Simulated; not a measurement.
## Quasiparticle gap of BaSrYNbO6 (F-43m)

Aim: the quasiparticle gap of BaSrYNbO6 (F-43m), starting from PBE.

Program: an electronic-structure code. Level of theory: PBE, then G0W0 on it, plane waves, PAW. Results are calculated unless marked as measured.

## Step 1: The structure

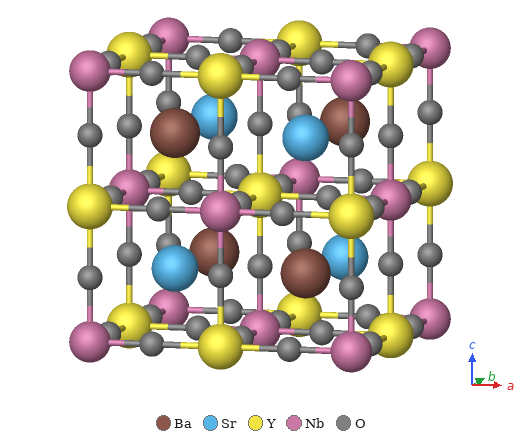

The cell as given, slightly off an axis (barium brown, strontium blue, yttrium yellow, niobium pink, oxygen grey). This picture shows the conventional cell, with its axes. Some periodic images of atoms are drawn too.

The cell and positions are those that the Materials Project relaxed with its own functionals (PBE, PBE+U or r2SCAN), kept fixed. At the settings of the band run the largest force is still 0.29 eV/Å. Spin-orbit coupling is left out unless a step names it.

## Step 2: The PBE band structure

The cheap functional maps the bands first; the places of the edges decide which points the dearer methods must see.

This step: DFT, PBE, plane waves, PAW; PAW set soft_1.

Input file input.yaml:

```yaml
crystal:
  lattice:
    - [0.0, 4.25246443, 4.25246443]
    - [4.25246443, 0.0, 4.25246443]
    - [4.25246443, 4.25246443, 0.0]
  atoms:
    - { symbol: Ba, position: [0.25, 0.25, 0.25] }
    - { symbol: Sr, position: [0.75, 0.75, 0.75] }
    - { symbol: "Y", position: [0.5, 0.5, 0.5] }
    - { symbol: Nb, position: [0.0, 0.0, 0.0] }
    - { symbol: O, position: [0.76289763, 0.23710237, 0.23710237] }
    - { symbol: O, position: [0.23710237, 0.76289763, 0.76289763] }
    - { symbol: O, position: [0.76289763, 0.76289763, 0.23710237] }
    - { symbol: O, position: [0.23710237, 0.23710237, 0.76289763] }
    - { symbol: O, position: [0.23710237, 0.76289763, 0.23710237] }
    - { symbol: O, position: [0.76289763, 0.23710237, 0.76289763] }
kpoints:
  mp_grid: { grid: [6, 6, 6] }
  band_path:
    path:
      - [[0.0, 0.0, 0.0], [-0.5, -0.5, 0.0], [-0.375, -0.375, 0.25]]
      - [[-0.375, 0.0, 0.375], [0.0, 0.0, 0.0], [0.0, 0.0, 0.5], [-0.5, -0.25, 0.25], [-0.5, -0.5, 0.0]]
    npoints: 10
hamiltonian:
  xc: pbe
  pseudopotentials: { kind: paw, paw: { folder: soft_1 } }
scf:
  occupations: { method: fermi_dirac, width: 0.02 }
  n_extra_bands: 7
output:
  eigenvalues: true
  forces: true
  stress: true
  write_density: true
  write_potential: true
  elf: true
  volumetric_format: npy
```

Run with:

```
$ dft run input.yaml --threads 2 --pin off --max-ram 92160MiB --backend cuda --events-out ev --progress --plain --runs-dir out --devices 1 --max-vram 13GiB
```

Numbers of over 12 decimals in the logs are rounded to 6 here.

The log of the run:

```text
scf.n_extra_bands = 7 over 40 filled bands (N_el = 80.0): the run solves 47 bands
GPUs: using 1 of 1 available (devices: 1).
Engine: dft, x86_64-unknown-linux-gnu
Pseudopotentials: kind: paw
Pseudopotential: Ba, paw, valence charge 10, recommended cutoff 420 eV (normal), soft_1/Ba.paw
Pseudopotential: Sr, paw, valence charge 10, recommended cutoff 420 eV (normal), soft_1/Sr.paw
Pseudopotential: Y, paw, valence charge 11, recommended cutoff 420 eV (normal), soft_1/Y.paw
Pseudopotential: Nb, paw, valence charge 13, recommended cutoff 420 eV (normal), soft_1/Nb.paw
Pseudopotential: O, paw, valence charge 6, recommended cutoff 420 eV (normal), soft_1/O.paw
Functional definition: PBE
  parameter kappa = 0.804
  parameter beta = 0.066725
  exchange = pbe_x(kappa = kappa, mu = beta*pi^2/3)
  correlation = pbe_c(beta = beta)
device memory: the entry about to start is reckoned to put 3.2 GiB on a device that reports 54.5 GiB free (of which the cap on the GPU budget leaves the run 13.0 GiB)
GPU FFT provider: cuFFT
GPU libraries: cuBLAS 13.8.2, cuFFT 12.4.0, cuSOLVER 12.3.4
Crystal: 10 atoms, lattice volume = 153.798 Å³
Basis set: ecut = 420 eV, 2975 PW (Γ), exchange–correlation on 90×90×90 points (8 copies of the dense FFT grid, shifted against one another)
Bands: 47, of which v1, the nominal top of the filled ones, is band 40 counted from 1 (39 counted from 0)
Symmetry: 24 space group operations
Space group: F-43m (ITA 216), of the structure as read, at distance tolerance 5.4e-5 Å
k-points: 16 of 216 (time reversal used)
Non-local potential: Ba, projectors of the file, l = 0: 3, l = 1: 2, l = 2: 2, l = 3: 2
Non-local potential: Sr, projectors of the file, l = 0: 3, l = 1: 2, l = 2: 2
Non-local potential: Y, projectors of the file, l = 0: 3, l = 1: 2, l = 2: 2, l = 3: 1
Non-local potential: Nb, projectors of the file, l = 0: 3, l = 1: 2, l = 2: 2, l = 3: 1
Non-local potential: O, projectors of the file, l = 0: 2, l = 1: 2, l = 2: 1
PAW form: soft (Blöchl's): semilocal exchange-correlation on the pseudo side does not see the compensation charge
PAW one-centre angular grid: Ba, 194 points (default); XC on 64 Gauss nodes
PAW one-centre angular grid: Sr, 110 points (default); XC on 64 Gauss nodes
PAW one-centre angular grid: Y, 590 points (default); XC on 64 Gauss nodes
PAW one-centre angular grid: Nb, 590 points (default); XC on 64 Gauss nodes
PAW one-centre angular grid: O, 110 points (default); XC on 64 Gauss nodes
Initial density: superposition of atomic densities (chi_scale 0.1, normalization cell, long waves kept (reshape's long-wave potential 0.00 eV rms))
Initial wavefunctions: pseudopotential atomic-orbital guess
GPU buffer pool allocated for 91125 grid points (all kernels)
GPU transforms: local potential and band sums: pruned to the plane-wave sphere, on 45×45×45
Functional: x = pbe(κ = 0.804, μ = 0.219515), c = pbe(β = 0.066725)
SCF iter   1: F=—  HF=-21318.184516 eV  |F-HF|=—  |Δ(HF+E_count)|=         —  Δρ=6.18e-2  dr2=1.22e1  ethr=3.10e-3  ⟨swp⟩=13.4  Hψ=4242  notcnv=0
preconditioner: auto → Resta (q_TF=auto, 2.447 Å⁻¹)  ε∞=4.2  [insulator: Δε(μ)=3.303 eV  Ē_g=13.497 eV  σ=0.020 eV  W_gap=1.00  n_scr=26 (ndim 8)  ℏωp=24.3 eV  f_vac=0.000  D(μ)=0.00/eV (n_scr^D=0)  ε∞_Penn≈4.2]
SCF iter   2: F=—  HF=-21315.498713 eV  |F-HF|=—  |Δ(HF+E_count)|=    2.69e0  Δρ=2.80e-2  dr2=1.35e0  ethr=3.10e-3  ⟨swp⟩=4.3  Hψ=1789  notcnv=0  defer=27
SCF iter   3: F=—  HF=-21315.367880 eV  |F-HF|=—  |Δ(HF+E_count)|=   1.31e-1  Δρ=9.69e-3  dr2=1.42e-1  ethr=1.69e-3  ⟨swp⟩=3.8  Hψ=1256  notcnv=0  defer=27
SCF iter   4: F=—  HF=-21315.395980 eV  |F-HF|=—  |Δ(HF+E_count)|=   2.81e-2  Δρ=2.54e-3  dr2=1.56e-2  ethr=1.78e-4  ⟨swp⟩=3.4  Hψ=1863  notcnv=0  defer=27
SCF iter   5: F=—  HF=-21315.398401 eV  |F-HF|=—  |Δ(HF+E_count)|=   2.42e-3  Δρ=1.46e-3  dr2=6.08e-3  ethr=1.95e-5  ⟨swp⟩=4.2  Hψ=1581  notcnv=0  defer=27
SCF iter   6: F=—  HF=-21315.397573 eV  |F-HF|=—  |Δ(HF+E_count)|=   8.28e-4  Δρ=8.77e-4  dr2=1.00e-3  ethr=7.60e-6  ⟨swp⟩=2.1  Hψ=1084  notcnv=0  defer=27
SCF iter   7: F=—  HF=-21315.397411 eV  |F-HF|=—  |Δ(HF+E_count)|=   1.63e-4  Δρ=1.90e-4  dr2=1.24e-4  ethr=1.26e-6  ⟨swp⟩=2.0  Hψ=1096  notcnv=0  defer=27
SCF iter   8: F=—  HF=-21315.397419 eV  |F-HF|=—  |Δ(HF+E_count)|=   8.63e-6  Δρ=3.02e-5  dr2=2.41e-6  ethr=1.55e-7  ⟨swp⟩=2.4  Hψ=1230  notcnv=0  defer=27
SCF iter   9: F=—  HF=-21315.397457 eV  |F-HF|=—  |Δ(HF+E_count)|=   3.77e-5  Δρ=6.08e-6  dr2=8.78e-8  ethr=1.25e-10  ⟨swp⟩=20.5  Hψ=7908  notcnv=0
SCF iter  10: F=-21315.397457 eV  HF=-21315.397457 eV  |F-HF|=4.00e-11  |Δ(HF+E_count)|=   1.93e-8  Δρ=1.05e-6  dr2=2.31e-9  ethr=1.10e-10  ⟨swp⟩=7.4  Hψ=5358  notcnv=0
SCF 1 converged in 10 iterations: F = -21315.397457 eV  dr2 = 2.31e-9
  greatest PAW one-centre occupation: 0.999 electrons in one spin orbital (limit 2), on the Nb atom at site 3 (counted from 0), in its partial waves of l = 0
device memory: the entry about to start is reckoned to put 2.5 GiB on a device that reports 51.0 GiB free (of which the cap on the GPU budget leaves the run 13.0 GiB)
NSCF: frozen V_eff on 62 k-points
SCF converged after 10 iterations
Free energy (F): -21315.397457 eV
Harris-Foulkes:  -21315.397457 eV  (|F-HF|=4.00e-11)
Internal energy: -21315.397457 eV  (E = F + TS)
E sigma→0 (E₀):  -21315.397457 eV
Fermi energy:    10.138026 eV
--- Per-component energies (eV) ---
  E_band       = -329.937928
  E_kinetic    = 2091.755168
  E_local      = -4529.113509  (includes V_loc(G=0)·N_el)
  E_nonlocal   = 752.239818
  E_hartree    = 1547.061387
  E_xc         = -1153.117364
  E_vxc        = -1245.108880  (∫ρ·V_xc dr)
  E_paw        = -14754.911451  (= ΣΔE_a)
  E_vpaw       = -493.838345  (= ΣTr[D̂ρ^β])
  E_aug_tail   = 0.004561  (compensation charges beyond the density's cutoff)
  E_ewald      = -5269.316067
  E_smearing   = -0.000000  (= −TS)
  E_closure    = 0.000000  (closes the sum)
  Σ components = -21315.397457   (vs F -21315.397457, Δ=0.00e0)
--- Forces (eV/Å), atoms counted from 1 ---
  atom   1  Ba    -0.00000000     0.00000000     0.00000000
  atom   2  Sr     0.00000000    -0.00000000     0.00000000
  atom   3  Y      0.00000000    -0.00000000     0.00000000
  atom   4  Nb     0.00000000    -0.00000000     0.00000000
  atom   5  O     -0.28671410    -0.00000000    -0.00000000
  atom   6  O      0.28671410     0.00000000     0.00000000
  atom   7  O     -0.00000000     0.00000000     0.28671410
  atom   8  O      0.00000000    -0.00000000    -0.28671410
  atom   9  O      0.00000000    -0.28671410    -0.00000000
  atom  10  O     -0.00000000     0.28671410     0.00000000
  max |Σ_I F_I| component: 1.67e-16 eV/Å
--- Stress (GPa, compression-positive) ---
       -2.658356       0.000000      -0.000000
        0.000000      -2.658356       0.000000
       -0.000000       0.000000      -2.658356
  P = ⅓ Tr σ = -2.6584 GPa (-26.584 kbar)
--- Band table (eV; the first three rows and the last of 16) ---
  k-point 0: bands = [... 36 lower, 8.3551, 8.6600, 8.6600, 8.6600, 11.6177, 11.6177, 11.6177, 13.2994, ... 3 higher]
  k-point 1: bands = [... 36 lower, 8.1776, 8.5254, 8.5254, 8.5958, 11.8083, 11.8517, 11.8517, 13.6627, ... 3 higher]
  k-point 2: bands = [... 36 lower, 7.9071, 8.2549, 8.2549, 8.4327, 12.2264, 12.2714, 12.2714, 14.3527, ... 3 higher]
  k-point 15: bands = [... 36 lower, 7.8963, 7.9273, 8.0619, 8.4477, 12.0496, 12.6776, 12.9472, 14.9647, ... 3 higher]
```

Elapsed: 15 s, on 1 × NVIDIA H100 80GB HBM3 (shared by 6 runs) with 2 threads of AMD EPYC 7R13 (Zen 3), shared host; peak memory 1.1 GiB; 17 s of CPU time.

Reading the cycles: dr2 is the Hartree energy of the density residual (eV), the measure of convergence; HF is the Harris–Foulkes estimate of the energy, which meets the free energy F at convergence.

Numbers from this step:

* pressure: -2.658 GPa
* filled bands: 40
* gap: 2.958 eV
* valence top at: Γ
* conduction bottom at: Γ
* least direct gap: 2.958 eV

The gap is direct, at Γ.

The electronic bands at the labelled points (eV, zero at the top of the highest nominally filled band):

```tsv
point	band 37	band 38	band 39	band 40	band 41	band 42	band 43	band 44
Γ	-0.30	0.00	0.00	0.00	2.96	2.96	2.96	4.64
X	-0.81	-0.47	-0.47	-0.05	3.01	4.29	4.29	6.08
U	-0.88	-0.78	-0.76	-0.21	3.41	4.11	4.16	6.16
jump to K	-0.88	-0.78	-0.76	-0.21	3.41	4.11	4.16	6.16
Γ	-0.30	0.00	0.00	0.00	2.96	2.96	2.96	4.64
L	-0.63	-0.55	-0.55	-0.36	3.80	3.83	3.83	5.76
W	-0.69	-0.69	-0.46	-0.40	3.72	3.73	4.29	6.42
X	-0.81	-0.47	-0.47	-0.05	3.01	4.29	4.29	6.08
```

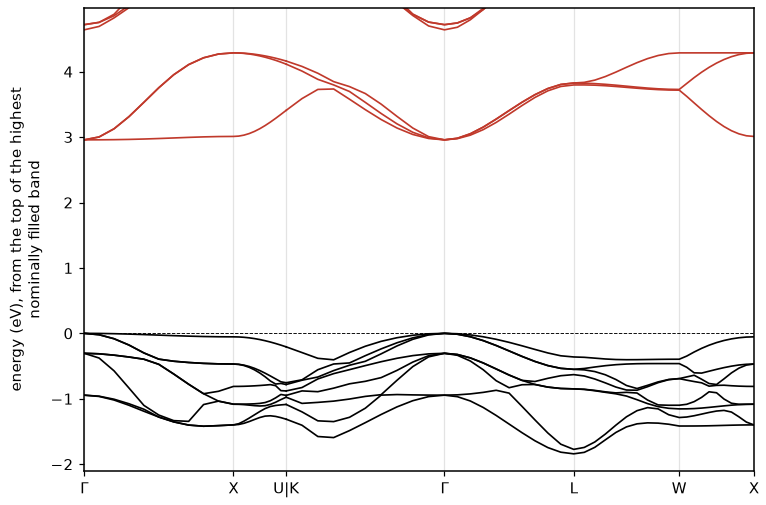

Electronic bands along the path; lines of filled and empty bands in two colours.

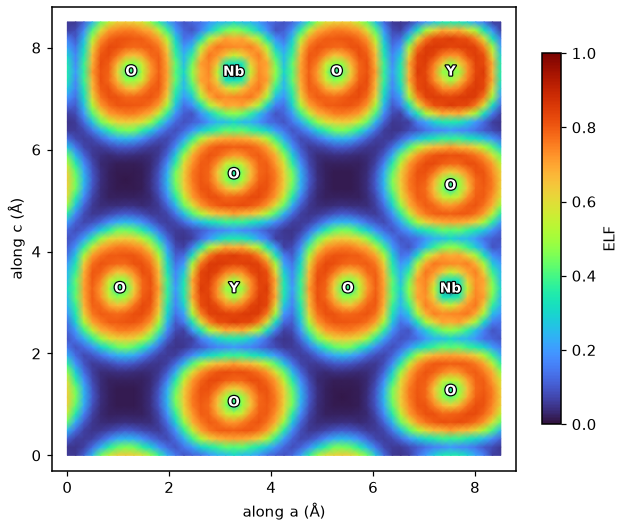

ELF in the ac plane of the conventional cell at fractional y = 0.000, with atoms of Y and Nb and O within 0.2 Å of it. It is the smooth field of the valence electrons, not physical close to the nuclei. The map starts off the cell's origin, so that atoms lie inside it.

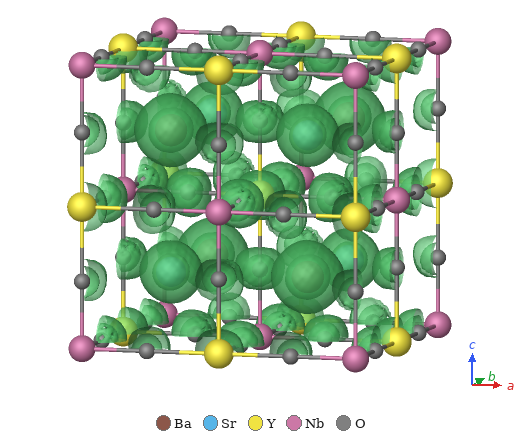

Surface of ELF = 0.79.

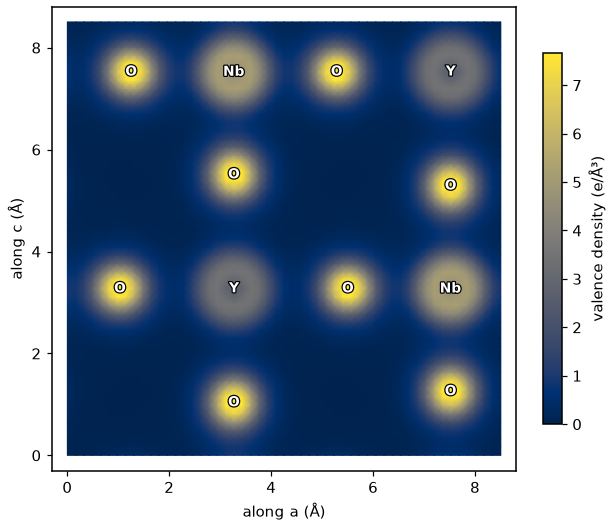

Valence density in the ac plane of the conventional cell at fractional y = 0.000, with atoms of Y and Nb and O within 0.2 Å of it. It is the smooth field of the valence electrons, not physical close to the nuclei. The map starts off the cell's origin, so that atoms lie inside it.

[end of part 1 of 2]

[Paths, hosts, dates, memory and timing lines, banners, echoed tables and standing remarks are left out of the program output.]

[Logs are printed without paths, hosts, clocks, repeated set-up lines and the standing remarks that a program may print on its own settings, such as how far it seeks lower states.]

[Runs of the session that timed out or met a known fault of the program may be left out.]

[Cells called generated may have been cut or substituted from an entry of the Crystallography Open Database or the Materials Project.]

[Hosts, paths, dates, database ids (printed as entryN), source tags and the programs' standing remarks are cut or masked in the printed files.]
